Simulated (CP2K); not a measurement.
Input

```
&GLOBAL
  PROJECT zrtin2_scf
  RUN_TYPE ENERGY_FORCE
  PRINT_LEVEL LOW
&END GLOBAL
&FORCE_EVAL
  METHOD QS
  STRESS_TENSOR ANALYTICAL
  &DFT
    BASIS_SET_FILE_NAME BASIS_MOLOPT_UZH
    POTENTIAL_FILE_NAME POTENTIAL_UZH
    &MGRID
      CUTOFF 450
      REL_CUTOFF 60
      NGRIDS 5
    &END MGRID
    &QS
      METHOD GPW
      EPS_DEFAULT 1.0E-10
    &END QS
    &KPOINTS
      SCHEME MONKHORST-PACK 8 8 6
      GAMMA_CENTERED T
      SYMMETRY T
      SYMMETRY_BACKEND SPGLIB
    &END KPOINTS
    &SCF
      SCF_GUESS ATOMIC
      EPS_SCF 1.0E-6
      MAX_SCF 100
      ADDED_MOS 20
      CHOLESKY OFF
      EPS_EIGVAL 1.0E-7
      &DIAGONALIZATION ON
        ALGORITHM STANDARD
      &END DIAGONALIZATION
      &MIXING ON
        METHOD BROYDEN_MIXING
        ALPHA 0.4
        BETA 1.5
        NBUFFER 8
      &END MIXING
      &SMEAR ON
        METHOD FERMI_DIRAC
        ELECTRONIC_TEMPERATURE [K] 580.226
      &END SMEAR
    &END SCF
    &XC
      &XC_FUNCTIONAL
        &GGA_X_PBE_SOL
        &END GGA_X_PBE_SOL
        &GGA_C_PBE_SOL
        &END GGA_C_PBE_SOL
      &END XC_FUNCTIONAL
    &END XC
    &PRINT
      &KPOINTS ON
      &END KPOINTS
      &MULLIKEN ON
      &END MULLIKEN
      &MO ON
        ENERGIES T
        OCCUPATION_NUMBERS T
        &EACH
          QS_SCF 0
        &END EACH
        ADD_LAST NUMERIC
      &END MO
      &LOWDIN ON
      &END LOWDIN
      &HIRSHFELD ON
        SHAPE_FUNCTION DENSITY
      &END HIRSHFELD
      &E_DENSITY_CUBE ON
        STRIDE 1
      &END E_DENSITY_CUBE
      &V_HARTREE_CUBE ON
        STRIDE 1
      &END V_HARTREE_CUBE
      &ELF_CUBE ON
        STRIDE 1
      &END ELF_CUBE
    &END PRINT
  &END DFT
  &SUBSYS
    &CELL
      ABC 3.1587430000 3.1587430000 4.4596630000
      ALPHA_BETA_GAMMA 90.0000000000 90.0000000000 90.0000000000
      PERIODIC XYZ
    &END CELL
    &COORD
      SCALED
      Zr  0.0000000000 0.0000000000 0.0000000000
      Ti  0.5000000000 0.5000000000 0.5000000000
      N   0.5000000000 0.5000000000 0.0000000000
      N   0.0000000000 0.0000000000 0.5000000000
    &END COORD
    &KIND Zr
      BASIS_SET TZVP-MOLOPT-PBE-GTH-q12
      POTENTIAL GTH-PBE-q12
    &END KIND
    &KIND Ti
      BASIS_SET TZVP-MOLOPT-PBE-GTH-q12
      POTENTIAL GTH-PBE-q12
    &END KIND
    &KIND N
      BASIS_SET TZVP-MOLOPT-PBE-GTH-q5
      POTENTIAL GTH-PBE-q5
    &END KIND
    &PRINT
      &ATOMIC_COORDINATES ON
      &END ATOMIC_COORDINATES
      &CELL ON
      &END CELL
      &SYMMETRY ON
      &END SYMMETRY
    &END PRINT
  &END SUBSYS
  &PRINT
    &FORCES ON
    &END FORCES
    &STRESS_TENSOR ON
    &END STRESS_TENSOR
  &END PRINT
&END FORCE_EVAL
```

Command:

```sh
OMP_NUM_THREADS=1 mpirun -n 3 cp2k.psmp -i zrtin2_scf.inp -o zrtin2_scf.out
```

Below, planes, directions and counts refer to the conventional cell (a = 3.16 Å, b = 3.16 Å, c = 4.46 Å, α = 90.00°, β = 90.00°, γ = 90.00°).

Space group P4/mmm; a structure from a database of computed crystals, not necessarily the ambient phase; computed pressure about −7 GPa in this cell.

Theory: Kohn-Sham DFT of a periodic cell, PBEsol, GTH-PBE with UZH-TZVP basis in CP2K.

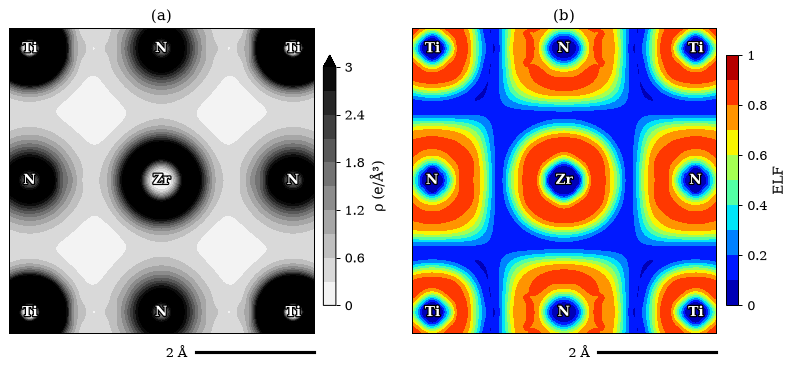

ZrTiN2. (a) valence electron density; (b) electron localisation function on the (110) plane of the conventional cell.

Q: Read the bonding off the picture.

A:
- The section cuts through Zr, Ti and N sites.
- Zr–N (2.23 Å): the density is about 0.58 e/Å³ at the midpoint; the ELF is about 0.15 at the midpoint; no localised pair shows between them.
- Ti–N (2.23 Å): ρ at the midpoint is about 0.3 e/Å³; the ELF is about 0.15 at the midpoint (no localised pair shows between them).
- Between the atoms the lowest density in this plane is 0.17 e/Å³.
- The features right at Zr and Ti lie inside the core regions, where the map follows smoothed inner orbitals and isn't to be read closely.

Cost: the PBEsol single point behind this (4 atoms in its input) took 58 s of wall time on 3 MPI ranks of Intel Xeon 6975P-C (Granite Rapids). The host was shared with other jobs.
